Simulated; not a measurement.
## Single-point calculation of PtS2

- system: PtS2 (slab, 6 atoms in the cell)
- method: DFT, PBE, dispersion d4, plane waves, PAW, PAW set soft_1, no spin polarisation

The structure derives from an entry of the Crystallography Open Database.

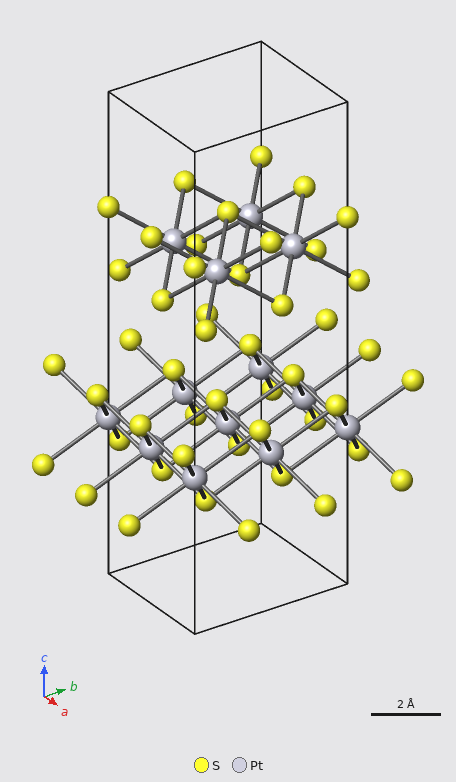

**Figure 1.** The structure as given in the input (ball-and-stick view of the 2 × 2 repeat of the cell, with the vacuum cut short, seen slightly off an axis; bonded neighbours outside the cell are drawn too). An atom can appear more than once, as a periodic image. Near neighbours in the periodic cell (some may lie outside the picture): S has 3 Pt at 2.39 Å; Pt has 6 S at 2.39 Å.

Input file:
```yaml
crystal:
  lattice:
    - [3.5415278079, 0.0, 0.0]
    - [-1.7707639039, 3.0670530498, 0.0]
    - [0.0, 0.0, 22.4670615492]
  atoms:
    - { symbol: S, position: [0.6666666667, 0.3333333333, 0.2002932155] }
    - { symbol: Pt, position: [0.0, 0.0, 0.2557422779] }
    - { symbol: S, position: [0.3333333333, 0.6666666667, 0.3104316215] }
    - { symbol: S, position: [0.6666666667, 1.3333333333, 0.4295672264] }
    - { symbol: Pt, position: [1.3333333333, 1.6666666667, 0.4845300444] }
    - { symbol: S, position: [1.0, 1.0, 0.5399063809] }
kpoints:
  mp_grid: { grid: [9, 9, 1] }
hamiltonian:
  xc: pbe
  pseudopotentials: { kind: paw, paw: { folder: soft_1 } }
  dispersion: d4
scf:
  occupations: { method: gaussian, width: 0.05 }
  mixing: { preconditioner: ldos }
output:
  forces: true
  eigenvalues: true
efield:
  axis: 3
  dipole_correction: true
  ramp_width: 0.04
```

Run as:
```bash
dft run input.yaml --threads 1 --pin off --max-ram 3072MiB --backend cpu --events-out ev --progress --plain --runs-dir out
```

What the program printed:
```
Engine: dft, aarch64-unknown-linux-gnu
Pseudopotentials: kind: paw
Pseudopotential: S, paw, valence charge 6, recommended cutoff 420 eV (normal), [file]
Pseudopotential: Pt, paw, valence charge 18, recommended cutoff 420 eV (normal), [file]
Functional definition: PBE
  parameter kappa = 0.804
  parameter beta = 0.06672455060314922
  exchange = pbe_x(kappa = kappa, mu = beta*pi^2/3)
  correlation = pbe_c(beta = beta)
Crystal: 6 atoms, lattice volume = 244.038 Å³
Basis set: ecut = 420 eV, 4713 PW (Γ), exchange–correlation on 48×48×320 points (8 copies of the dense FFT grid, shifted against one another)
Bands: 36, of which v1, the nominal top of the filled ones, is band 30 counted from 1 (29 counted from 0)
Symmetry: 6 space group operations
Space group: P3m1 (ITA 156), of the structure as read, at distance tolerance 6.2e-5 Å
k-points: 12 of 81 (time reversal used)
Non-local potential: S, projectors of the file, l = 0: 2, l = 1: 2, l = 2: 1
Non-local potential: Pt, projectors of the file, l = 0: 3, l = 1: 2, l = 2: 2, l = 3: 1
PAW form: soft (Blöchl's): semilocal exchange-correlation on the pseudo side does not see the compensation charge
PAW one-centre angular grid: S, 110 points (default); XC on 64 Gauss nodes
PAW one-centre angular grid: Pt, 590 points (default); XC on 64 Gauss nodes
Initial density: superposition of atomic densities (neutral atoms: chi_scale 0, normalization atom)
Initial wavefunctions: pseudopotential atomic-orbital guess
Functional: x = pbe(κ = 0.804, μ = 0.2195149727645171), c = pbe(β = 0.06672455060314922)
SCF iter   1: F=—  HF=-28664.639547 eV  |F-HF|=—  |Δ(HF+E_count)|=         —  Δρ=6.90e-2  dr2=1.42e1  ethr=3.10e-3  p=0.000 e·Å  D=3.84e-6 V/Å  ΔV_dip=-0.00 eV  dr2_dipole=1.21e-3  V_vac-E_F(+/−)=4.71/4.71 eV  ⟨swp⟩=11.5  Hψ=2468  notcnv=0
efield: sawtooth ramp at fractional position 0.8501 (placed from the atoms, in the widest stretch of the axis that holds none; the zero of the levels goes with the place), width 0.0400; the density the first Hamiltonian is built on has a dipole p = 0.000 e·Å; the dipole correction subtracts the counter field D = 3.84e-6 V/Å, which shifts the + side's vacuum level by -0.00 eV against the − side's; the planar-averaged density in the ramp window peaks in size at 4.7e-6 e/Å³
SCF iter   2: F=—  HF=-28695.502363 eV  |F-HF|=—  |Δ(HF+E_count)|=    3.09e1  Δρ=1.72e-1  dr2=1.42e2  ethr=3.10e-3  p=0.057 e·Å  D=4.23e-2 V/Å  ΔV_dip=-0.95 eV  dr2_dipole=3.36e0  V_vac-E_F(+/−)=7.49/8.44 eV  ⟨swp⟩=5.1  Hψ=1549  notcnv=0  defer=24  recentre
SCF iter   3: F=—  HF=-28662.056301 eV  |F-HF|=—  |Δ(HF+E_count)|=    3.34e1  Δρ=1.47e-2  dr2=4.69e-1  ethr=3.10e-3  p=-0.033 e·Å  D=-2.48e-2 V/Å  ΔV_dip=0.56 eV  dr2_dipole=6.96e-2  V_vac-E_F(+/−)=5.44/4.88 eV  ⟨swp⟩=4.9  Hψ=1463  notcnv=0  defer=19
SCF iter   4: F=—  HF=-28662.296100 eV  |F-HF|=—  |Δ(HF+E_count)|=   2.40e-1  Δρ=1.30e-2  dr2=2.96e0  ethr=7.82e-4  p=0.077 e·Å  D=5.69e-2 V/Å  ΔV_dip=-1.28 eV  dr2_dipole=4.12e-1  V_vac-E_F(+/−)=5.10/6.38 eV  ⟨swp⟩=4.0  Hψ=837  notcnv=0  defer=24  recentre
SCF iter   5: F=—  HF=-28662.032381 eV  |F-HF|=—  |Δ(HF+E_count)|=   2.64e-1  Δρ=5.79e-3  dr2=2.57e-1  ethr=7.82e-4  p=0.015 e·Å  D=1.13e-2 V/Å  ΔV_dip=-0.25 eV  dr2_dipole=3.41e-3  V_vac-E_F(+/−)=4.94/5.19 eV  ⟨swp⟩=3.5  Hψ=764  notcnv=0  defer=24
SCF iter   6: F=—  HF=-28662.009378 eV  |F-HF|=—  |Δ(HF+E_count)|=   2.30e-2  Δρ=2.35e-3  dr2=5.60e-2  ethr=4.28e-4  p=0.003 e·Å  D=1.99e-3 V/Å  ΔV_dip=-0.04 eV  dr2_dipole=4.15e-3  V_vac-E_F(+/−)=5.25/5.29 eV  ⟨swp⟩=2.9  Hψ=597  notcnv=0  defer=24
SCF iter   7: F=—  HF=-28662.003015 eV  |F-HF|=—  |Δ(HF+E_count)|=   6.36e-3  Δρ=6.03e-4  dr2=2.01e-3  ethr=9.34e-5  p=0.012 e·Å  D=8.60e-3 V/Å  ΔV_dip=-0.19 eV  dr2_dipole=6.47e-4  V_vac-E_F(+/−)=5.11/5.30 eV  ⟨swp⟩=1.7  Hψ=559  notcnv=0  defer=24
SCF iter   8: F=—  HF=-28662.002871 eV  |F-HF|=—  |Δ(HF+E_count)|=   1.43e-4  Δρ=3.36e-4  dr2=3.12e-4  ethr=3.36e-6  p=0.007 e·Å  D=5.52e-3 V/Å  ΔV_dip=-0.12 eV  dr2_dipole=9.04e-6  V_vac-E_F(+/−)=5.15/5.27 eV  ⟨swp⟩=2.1  Hψ=667  notcnv=0  defer=24
SCF iter   9: F=—  HF=-28662.002921 eV  |F-HF|=—  |Δ(HF+E_count)|=   5.00e-5  Δρ=1.56e-4  dr2=7.05e-5  ethr=5.20e-7  p=0.007 e·Å  D=5.10e-3 V/Å  ΔV_dip=-0.11 eV  dr2_dipole=4.87e-6  V_vac-E_F(+/−)=5.15/5.27 eV  ⟨swp⟩=2.6  Hψ=638  notcnv=0  defer=24
SCF iter  10: F=—  HF=-28662.002965 eV  |F-HF|=—  |Δ(HF+E_count)|=   4.40e-5  Δρ=5.57e-5  dr2=1.37e-5  ethr=1.18e-7  p=0.007 e·Å  D=5.39e-3 V/Å  ΔV_dip=-0.12 eV  dr2_dipole=3.16e-7  V_vac-E_F(+/−)=5.15/5.27 eV  ⟨swp⟩=2.0  Hψ=652  notcnv=0  defer=24
SCF iter  11: F=—  HF=-28662.002965 eV  |F-HF|=—  |Δ(HF+E_count)|=   5.00e-7  Δρ=1.24e-5  dr2=2.67e-7  ethr=2.29e-8  p=0.007 e·Å  D=5.43e-3 V/Å  ΔV_dip=-0.12 eV  dr2_dipole=1.56e-9  V_vac-E_F(+/−)=5.15/5.27 eV  ⟨swp⟩=2.0  Hψ=604  notcnv=0  defer=24
SCF iter  12: F=—  HF=-28662.002965 eV  |F-HF|=—  |Δ(HF+E_count)|=   3.67e-7  Δρ=4.88e-6  dr2=1.11e-7  ethr=1.67e-10  p=0.007 e·Å  D=5.41e-3 V/Å  ΔV_dip=-0.12 eV  dr2_dipole=1.26e-8  V_vac-E_F(+/−)=5.15/5.27 eV  ⟨swp⟩=16.4  Hψ=2458  notcnv=0
SCF iter  13: F=-28662.002965 eV  HF=-28662.002965 eV  |F-HF|=3.95e-8  |Δ(HF+E_count)|=   2.77e-8  Δρ=1.78e-6  dr2=3.98e-8  ethr=1.67e-10  p=0.007 e·Å  D=5.42e-3 V/Å  ΔV_dip=-0.12 eV  dr2_dipole=9.25e-9  V_vac-E_F(+/−)=5.15/5.27 eV  ⟨swp⟩=5.4  Hψ=1672  notcnv=0
SCF 1 converged in 13 iterations: F = -28662.002965 eV  dr2 = 3.98e-8
  greatest PAW one-centre occupation: 1.000 electrons in one spin orbital (limit 2), on the Pt atom at site 1 (counted from 0), in its partial waves of l = 0
```

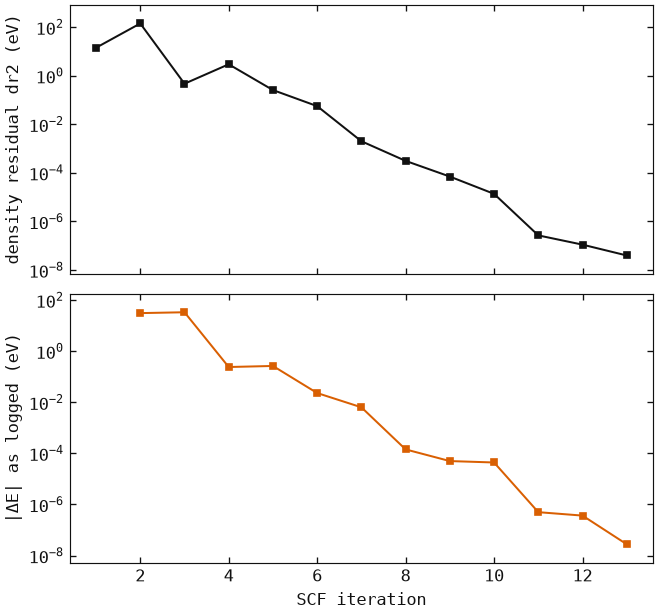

**Figure 2.** Convergence of the self-consistent field: density residual dr2 and size of the energy change against the SCF iteration. The residual falls unevenly and jumps up by a factor of two or more 2 times on the way down.

```
SCF converged after 13 iterations
Free energy (F): -28662.002965 eV
Harris-Foulkes:  -28662.002965 eV  (|F-HF|=3.95e-8)
Internal energy: -28662.002965 eV  (E = F + TS)
E sigma→0 (E₀):  -28662.002965 eV
Fermi energy:    2.191494 eV
Dipole field:    D = 0.005305 V/Å  (p = 0.007154 e·Å, saw-weighted, corrected)
Work function:   Φ+ = 5.1506 eV   Φ− = 5.2698 eV
Levels:          The Fermi level and band energies are counted from a zero that moves with the ramp; work functions are not
--- Per-component energies (eV) ---
  E_band       = -1173.590361
  E_kinetic    = 1611.907191
  E_local      = -43662.711165  (includes V_loc(G=0)·N_el)
  E_nonlocal   = 543.865561
  E_hartree    = 20939.249367
  E_xc         = -819.187043
  E_vxc        = -872.220817  (∫ρ·V_xc dr)
  E_paw        = -21400.867542  (= ΣΔE_a)
  E_vpaw       = -672.915845  (= ΣTr[D̂ρ^β])
  E_aug_tail   = 0.002224  (compensation charges beyond the density's cutoff)
  E_efield     = 0.000019  (sawtooth field / dipole correction)
  E_vefield    = 0.000025  (∫n·V_field dr)
  E_ewald      = 14127.944417
  E_disp       = -2.205994  (pairwise vdW)
  E_smearing   = -0.000000  (= −TS)
  E_closure    = 0.000000  (closes the sum)
  Σ components = -28662.002965   (vs F -28662.002965, Δ=0.00e0)
--- Forces (eV/Å), atoms counted from 1 ---
  atom   1  S      0.00000000     0.00000000     0.00676678
  atom   2  Pt    -0.00000000    -0.00000000    -0.00097955
  atom   3  S     -0.00000000     0.00000000    -0.00900802
  atom   4  S     -0.00000000    -0.00000000     0.01089728
  atom   5  Pt    -0.00000000    -0.00000000    -0.00067302
  atom   6  S      0.00000000     0.00000000    -0.00703060
  max |Σ_I F_I| component: 2.71e-5 eV/Å
--- Band table (eV; the first three rows and the last of 12) ---
  k-point 0: bands = ["-97.6078", "-97.5033", "-51.7566", "-51.7566", "-51.6716", "-51.6516", "-51.6516", "-51.5674", "-13.1788", "-12.9619", "-11.0225", "-10.6369", "-4.6346", "-4.5911", "-4.5911", "-4.4913", "-4.4913", "-3.9214", "-1.9062", "-1.9062", "-1.8013", "-1.8013", "-0.3505", "0.1736", "0.2910", "0.6761", "0.6761", "0.8526", "0.8526", "1.2936", "4.1487", "4.1487", "4.3808", "4.3808", "6.5644", "6.6644"]
  k-point 1: bands = ["-97.6078", "-97.5032", "-51.7592", "-51.7572", "-51.6713", "-51.6542", "-51.6523", "-51.5670", "-13.0232", "-12.8066", "-11.0396", "-10.6866", "-4.6745", "-4.5140", "-4.4963", "-4.3955", "-4.3654", "-3.7746", "-2.1581", "-2.0480", "-2.0288", "-1.9216", "-0.4539", "-0.3556", "0.0770", "0.7391", "0.7655", "0.9218", "0.9604", "1.6359", "3.5004", "3.7193", "3.9386", "4.2087", "6.8900", "7.0315"]
  k-point 2: bands = ["-97.6077", "-97.5031", "-51.7658", "-51.7589", "-51.6704", "-51.6608", "-51.6540", "-51.5662", "-12.5913", "-12.3781", "-11.0844", "-10.8109", "-4.6649", "-4.3684", "-4.2722", "-4.1675", "-3.9479", "-3.5056", "-2.9146", "-2.8003", "-2.1960", "-2.0835", "-1.0052", "-0.8715", "0.4085", "0.6429", "0.6842", "0.8397", "0.8787", "1.3433", "2.7471", "3.2404", "3.6845", "3.9956", "7.3704", "7.5461"]
  k-point 11: bands = ["-97.6074", "-97.5028", "-51.7723", "-51.7722", "-51.6684", "-51.6674", "-51.6673", "-51.5641", "-11.2256", "-11.1314", "-11.1301", "-11.0077", "-4.4661", "-4.4139", "-4.2480", "-4.1669", "-4.1522", "-4.0816", "-2.5233", "-2.5125", "-2.4792", "-2.3610", "-1.4839", "-1.3885", "-1.2774", "-1.2508", "0.1445", "0.2790", "0.4388", "0.4552", "2.9267", "3.1301", "3.2456", "3.6111", "7.8960", "7.9469"]
```

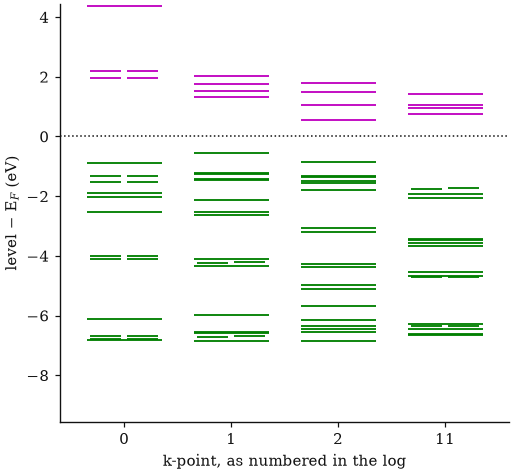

**Figure 3.** Kohn–Sham levels near the Fermi level (dotted) at the few k-points that the log prints; levels within 0.02 eV of each other stand side by side. Among these points the highest filled and lowest empty levels are 1.11 eV apart, which is the gap on the mesh.

Key numbers:

- outcome: converged
- electrons treated: 60
- free energy: −28662.0030 eV
- Fermi energy: 2.191 eV
- gap on the k-point mesh: 1.11 eV
- largest force (length of the vector): 0.011 eV/Å
- hardware: 1 thread of Arm Neoverse V2, 24 GiB of memory available, shared host
- wall time: 14 s
- peak memory: 0.41 GiB

Notes:

Settings chosen away from the usual ones: scf.mixing.preconditioner set to ldos; hamiltonian.dispersion set to d4 (from d3bj); basis.ecutwfc removed. Spin–orbit coupling is left out, which matters for Pt.
